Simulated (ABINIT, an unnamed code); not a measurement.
# RbBr (Fm-3m): Bethe-Salpeter spectra with ABINIT, part 3 of 3

Aim: the absorption spectrum of RbBr (Fm-3m) with electron-hole interaction, and what each part of the kernel does.

ABINIT 10.8.3.22 (patched build) and the unnamed code; PBE and many-body steps on it, plane waves. Known limits of the many-body steps: not at the basis limit; no spin-orbit coupling; bindings not settled in the k mesh.

So far. Step 8 (Dielectric constant by perturbation theory): The field response gives a mean ε∞ of 2.55, which the model screening below takes as its input. Step 10 (Empty states on the mesh, 4×4×4 mesh, 22 bands): On this mesh the gap is 4.483 eV.

The database entry behind the starting cell differs from later determinations by our own check (about 0.5 % short), so it need not match the best structure at ambient conditions.

## Step 12: Empty states on the mesh, 6×6×6 mesh, 22 bands

This step: DFT, PBE, plane waves, norm-conserving pseudopotentials.

run.abi

```
acell 3*1.0 Angstrom
rprim 
  0.000000000000 3.427000000000 3.427000000000
  3.427000000000 0.000000000000 3.427000000000
  3.427000000000 3.427000000000 -0.000000000000
ntypat 2
znucl 37 35
natom 2
typat 1 2
xred 
  0.000000000000 0.000000000000 0.000000000000
  0.500000000000 0.500000000000 0.500000000000
pp_dirpath "pseudos"
pseudos "Rb.upf, Br.upf"
ecut 19
ngkpt 6 6 6
nshiftk 1
shiftk 0.11 0.21 0.31
kptopt 3
chksymbreak 0
iscf -2
irdden 1
istwfk *1
nband 22
nbdbuf 4
tolwfr 1e-09
nstep 60
prtvol 0
indata_prefix "in"
outdata_prefix "out"
tmpdata_prefix "tmp"
```

Command:

```console
$ abinit run.abi > log
```

Numbers of over 12 decimals in the logs are rounded to 6 here.

What it wrote:

```text
.Version 10.8.3.22 of ABINIT. v10.8.2 released Aug 2026.

 Symmetries : space group Fm -3 m (#225); Bravais cF (face-center cubic)
[... echo of the input left out ...]
== DATASET  1 ==================================================================
-   mpi_nproc: 1, omp_nthreads: -1 (-1 if OMP is not activated)

--- !DatasetInfo
iteration_state: {dtset: 1, }
dimensions: {natom: 2, nkpt: 216, mband: 22, nsppol: 1, nspinor: 1, nspden: 1, mpw: 2171, }
cutoff_energies: {ecut:  19.0, pawecutdg:  -1.0, }
[...]
-0.93590   -0.48608   -0.35051   -0.35048   -0.35040   -0.03937   -0.03854   -0.03841
   0.12392    0.22827    0.23038    0.23083    0.26274    0.26368    0.36818    0.52903
   0.53084    0.54297    0.54936    0.56499    0.56763    0.64214
 prteigrs : prtvol=0 or 1, do not print more k-points.

== END DATASET(S) ==============================================================
================================================================================

 -outvars: echo values of variables after computation  --------
            nband          22
             nkpt         216
          spgroup         225
 [... the other variables as echoed above ...]

 Calculation completed.
```

This step gave:

- gap: 4.417 eV
- k of the valence top: 0.0183, 0.035, 0.0517
- k of the conduction bottom: 0.0183, 0.035, 0.0517
- least direct gap: 4.417 eV
- k points computed: 216
- lowest point of the top converged band, above the valence top: 13.12 eV

On this mesh the gap is 4.417 eV.

## Step 13: Denser, shifted k mesh (6×6×6)

This step: Bethe-Salpeter equation on PBE with a scissors shift, plane waves, norm-conserving pseudopotentials.

run.abi: that of step 12 with these lines changed.

```diff
@@ -20,10 +20,23 @@
 chksymbreak 0
-iscf -2
+istwfk *1
+occopt 1
+irdwfk 1
+optdriver 99
+bs_calctype 1
+mbpt_sciss 2.142 eV
+bs_loband 6
+nband 14
+bs_exchange_term 1
+bs_coulomb_term 21
+bs_coupling 0
+bs_algorithm 2
+bs_freq_mesh 0 13 0.1 eV
+zcut 0.15 eV
+ecuteps 3
+ecutwfn 12
+inclvkb 2
+mdf_epsinf 2.55
 irdden 1
-istwfk *1
-nband 22
-nbdbuf 4
-tolwfr 1e-09
-nstep 60
-prtvol 0
+bs_haydock_niter 300
+bs_haydock_tol -0.02 0
 indata_prefix "in"
```

Command:

```console
$ abinit run.abi > log
```

What it wrote:

```text
.Version 10.8.3.22 of ABINIT. v10.8.2 released Aug 2026.

 Symmetries : space group Fm -3 m (#225); Bravais cF (face-center cubic)
[... echo of the input left out ...]
== DATASET  1 ==================================================================
-   mpi_nproc: 1, omp_nthreads: -1 (-1 if OMP is not activated)

--- !DatasetInfo
iteration_state: {dtset: 1, }
dimensions: {natom: 2, nkpt: 216, mband: 14, nsppol: 1, nspinor: 1, nspden: 1, mpw: 1090, }
cutoff_energies: {ecut:  12.0, pawecutdg:  -1.0, }
[...]
0.1000   2.2361   0.0007   1.9641   0.0003   2.1727   0.0006
   0.2000   2.2368   0.0014   1.9644   0.0006   2.1732   0.0012
[...]
0.8000   2.2507   0.0056   1.9706   0.0025   2.1853   0.0049
   0.9000   2.2547   0.0064   1.9724   0.0028   2.1887   0.0055

== END DATASET(S) ==============================================================
================================================================================

 -outvars: echo values of variables after computation  --------
           etotal      0.0000000000E+00
            nband          14
             nkpt         216
          spgroup         225
 [... the other variables as echoed above ...]

 Calculation completed.
```

This step gave:

* direct gap of the transition levels: 6.560 eV
* transitions in the window: 3888
* Coulomb term of one mesh cell: 0.6198 eV

The ε₂ has structure finer than the step of the table below, so its rows give means over 0.5 eV, whole bins alone (the curve runs from 0 to 13 eV). Peaks (eV: height): BSE 5.80: 3.31, 6.20: 2.52, 7.10: 4.41, 9.50: 4.33; no electron-hole interaction 9.30: 4.02, 11.20: 4.22; Kohn-Sham, no shift 7.20: 4.00, 9.10: 4.23.

Mean over the three Cartesian directions of q; broadening 0.15 eV; transition window only. Limits: finite bands, cutoff and mesh; no spin-orbit coupling; exciton not shown settled in the k mesh. ε₂ against photon energy; means over each step:

```
photon energy (eV)      BSE  no electron-hole interaction  Kohn-Sham, no shift
               0.5  0.00301                       0.00156              0.00350
               1.0  0.00622                       0.00316              0.00721
               1.5  0.00983                       0.00490               0.0115
               2.0   0.0142                       0.00682               0.0167
               2.5   0.0197                       0.00902               0.0236
               3.0   0.0273                        0.0117               0.0338
               3.5   0.0385                        0.0150               0.0514
               4.0   0.0572                        0.0192                0.102
               4.5   0.0945                        0.0250                0.289
               5.0    0.203                        0.0336                0.725
               5.5     1.12                        0.0479                0.896
               6.0     2.41                        0.0812                 1.81
               6.5     1.74                         0.233                 2.58
               7.0     3.26                         0.576                 3.52
               7.5     2.17                         0.871                 2.93
               8.0     1.79                          1.44                 2.01
               8.5     1.71                          2.47                 2.26
               9.0     1.55                          3.18                 3.89
               9.5     3.48                          3.35                 3.40
              10.0     3.73                          2.17                 2.53
              10.5     2.37                          2.01                 1.45
              11.0     1.61                          3.51                0.755
              11.5     1.09                          3.68                0.311
              12.0    0.702                          2.83                0.107
              12.5    0.382                          1.70               0.0616
```

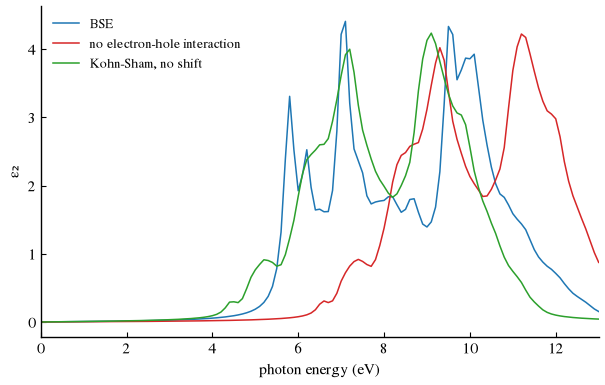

ε₂, plotted against photon energy.

## Step 14: Window without empty bands

run.abi: that of step 13 with these lines changed.

```diff
@@ -15,6 +15,6 @@
 ecut 19
-ngkpt 6 6 6
+ngkpt 4 4 4
 nshiftk 1
-shiftk 0.11 0.21 0.31
-kptopt 3
+shiftk 0 0 0
+kptopt 1
 chksymbreak 0
@@ -27,16 +27,13 @@
 bs_loband 6
-nband 14
+nband 8
 bs_exchange_term 1
-bs_coulomb_term 21
+bs_coulomb_term 11
 bs_coupling 0
-bs_algorithm 2
-bs_freq_mesh 0 13 0.1 eV
+bs_algorithm 1
+bs_freq_mesh 0 10 0.1 eV
 zcut 0.15 eV
-ecuteps 3
+ecuteps 3.6
 ecutwfn 12
 inclvkb 2
-mdf_epsinf 2.55
-irdden 1
-bs_haydock_niter 300
-bs_haydock_tol -0.02 0
+irdscr 1
 indata_prefix "in"
```

Command:

```console
$ abinit run.abi > log
```

What it wrote:

```text
.Version 10.8.3.22 of ABINIT. v10.8.2 released Aug 2026.

 Symmetries : space group Fm -3 m (#225); Bravais cF (face-center cubic)
================================================================================
 Values of the parameters that define the memory need of the present run
     intxc =       0    ionmov =       0      iscf =       7    lmnmax =       6
     lnmax =       6     mgfft =      30  mpssoang =       3    mqgrid =    3001
     natom =       2  nloc_mem =       1    nspden =       1   nspinor =       1
    nsppol =       1      nsym =      48    n1xccc =    2501    ntypat =       2
    occopt =       1   xclevel =       2
-    mband =           8        mffmem =           1         mkmem =           8
       mpw =        1090          nfft =       27000          nkpt =           8
================================================================================
  Rough estimation (10% accuracy) of disk space for files :
================================================================================

--------------------------------------------------------------------------------
------------- Echo of variables that govern the present computation ------------
--------------------------------------------------------------------------------
 -outvars: echo values of preprocessed input variables --------
            acell      1.8897261259E+00  1.8897261259E+00  1.8897261259E+00 Bohr

     bs_algorithm           1
     bs_freq_mesh      0.00000000E+00  3.67493222E-01  3.67493222E-03 Hartree
        bs_loband           6
      chksymbreak           0
             ecut      1.20000000E+01 Hartree
          ecuteps      3.60000000E+00 Hartree
          ecutwfn      1.20000000E+01 Hartree
-          fftalg         112
           irdscr           1
[...]
--- Pseudopotential description ------------------------------------------------
- Rb Generated using ONCVPSP code by D. R. Hamann
- 37.00000   9.00000  171031                  znucl, zion, pspdat
12 -101130 2 -1 2308                          pspcod,pspxc,lmax,lloc,mmax
     nproj     2     2     2
  pspatm : epsatm=   34.45470878
         --- l  ekb(1:nproj) -->
[...]
pspatm: atomic psp has been read  and splines computed

- Br Generated using ONCVPSP code by D. R. Hamann
- 35.00000   7.00000  171031                  znucl, zion, pspdat
12 -101130 2 -1 1098                          pspcod,pspxc,lmax,lloc,mmax
     nproj     2     2     2
  pspatm : epsatm=   11.64859065
         --- l  ekb(1:nproj) -->
[...]
1    5.292495    0.880691
             2    2.589748    0.385882
 pspatm: atomic psp has been read  and splines computed

   7.37652791E+02                                ecore*ucvol(ha*bohr**3)
--------------------------------------------------------------------------------

 ==== K-mesh for the wavefunctions ====
 Number of points in the irreducible wedge :     8
 Reduced coordinates and weights :

     1)     0.00000000E+00  0.00000000E+00  0.00000000E+00       0.01563
     2)     2.50000000E-01  0.00000000E+00  0.00000000E+00       0.12500
     3)     5.00000000E-01  0.00000000E+00  0.00000000E+00       0.06250
[...]
Together with 48 symmetry operations and time-reversal symmetry
 yields    64 points in the full Brillouin Zone.

 ==== Q-mesh for the screening function ====
 Number of points in the irreducible wedge :     8
 Reduced coordinates and weights :

[...]
7)     5.00000000E-01  5.00000000E-01  0.00000000E+00       0.04688
     8)    -2.50000000E-01  5.00000000E-01  2.50000000E-01       0.09375

 Together with 48 symmetry operations and time-reversal symmetry
 yields    64 points in the full Brillouin Zone.

--- !ERROR
message: |
    BSp%nbnds cannot be smaller than homo
    while BSp%nbnds = 8 and Dtset%nelect =    16.00

--- from the log ---
BSp%nbnds cannot be smaller than homo
    while BSp%nbnds = 8 and Dtset%nelect =    16.00
```

The run stopped with an error.

The program's words: BSp%nbnds cannot be smaller than homo while BSp%nbnds = 8 and Dtset%nelect =    16.00

The fault put into this input: window without empty bands.

## Step 15: The runs together

```
                                   run   mesh  transitions  broadening (eV)  direct gap (eV)  lowest state (eV)  binding (eV)  mesh cell's term (eV)  tallest peak (eV)  height
            triplet (no exchange term)  4×4×4          768             0.15            6.506              5.372         1.134                  1.005                  -       -
                   beyond Tamm-Dancoff  4×4×4          768             0.15            6.506              5.420         1.086                  1.005               6.40    4.75
RPA with local fields (no direct term)  4×4×4         1152             0.15            6.506                  -             -                      -                  -       -
                       model screening  4×4×4         1152             0.15            6.506                  -             -                  0.930               6.60    5.12
                shifted k mesh (4×4×4)  4×4×4         1152             0.15            6.625                  -             -                  0.930               9.80    4.51
        denser, shifted k mesh (6×6×6)  6×6×6         3888             0.15            6.560                  -             -                  0.620               7.10    4.41
```

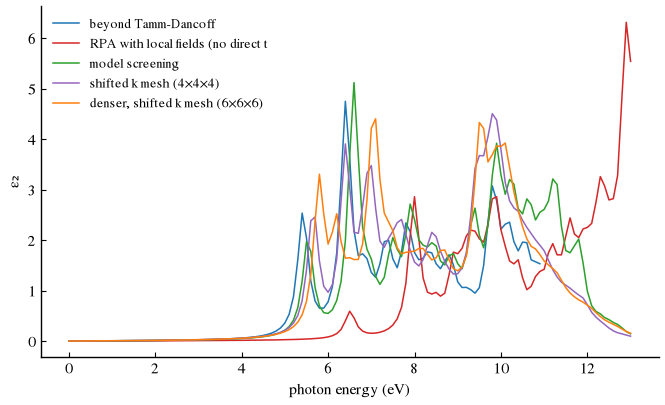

The spectra of the runs.

## Step 16: Results

| Item | Value |
| --- | --- |
| triplet (no exchange term) | lowest state 5.372 eV (not settled in the k mesh) |
| beyond Tamm-Dancoff | lowest state 5.420 eV (not settled in the k mesh) |
| RPA with local fields (no direct term) | - |
| model screening | tallest peak 6.6 eV |
| shifted k mesh (4×4×4) | tallest peak 9.8 eV |
| denser, shifted k mesh (6×6×6) | tallest peak 7.1 eV |

What this shows: On the 4×4×4 mesh the lowest exciton lies at 5.372 eV, 1.134 eV below the direct gap; one cell of the mesh carries a screened Coulomb term of 1.00 eV, so this binding is not shown settled. Beyond Tamm-Dancoff, against «triplet (no exchange term)»: the lowest state moves by +0.048 eV (keys changed: bs_exchange_term and bs_coupling). RPA with local fields (no direct term), against «triplet (no exchange term)»: the curve's highest value lies at the end of the range, so no peak is compared. Shifted k mesh (4×4×4), against «model screening (4×4×4)»: the tallest peak goes from 6.60 eV to 9.80 eV (keys changed: shiftk, kptopt and ecuteps). Denser, shifted k mesh (6×6×6), against «shifted k mesh (4×4×4)»: the tallest peak goes from 9.80 eV to 7.10 eV (keys changed: ngkpt). For «beyond Tamm-Dancoff» the program prints the energy to 0.01 eV alone, so further digits and smaller shifts mean nothing. A rigid shift treats all transitions alike. In the G0W0 table the openings from the upper filled bands to the empty bands at the same k run from +2.14 to +2.73 eV (median +2.73), where the shift is +2.14 eV, so peaks stand off by such differences. Lines within a few meV of each other can be one level split by numerical noise, or distinct levels. Screening is static and electronic alone, and only transitions inside the band window count. The many-body steps are scalar-relativistic: spin-orbit coupling is not in them.

[Paths, hosts, dates, memory and timing lines, banners, echoed tables and standing remarks are left out of the program output.]

[Logs are printed without paths, hosts, clocks, repeated set-up lines and the standing remarks that a program may print on its own settings, such as how far it seeks lower states.]

[Runs of the session that timed out or met a known fault of the program may be left out.]

[Hosts, paths, dates, database ids (printed as entryN), source tags and the programs' standing remarks are cut or masked in the printed files.]

[G0W0 gaps are taken among the corrected bands and points alone; a level outside them can change the order at an edge.]

[Where the unnamed code stands beside ABINIT at settings called matched, ABINIT's density can come from a denser mesh and the files from another edition; pairs whose starting gaps differed by over 0.03 eV were left out, so agreement reads better than it is.]
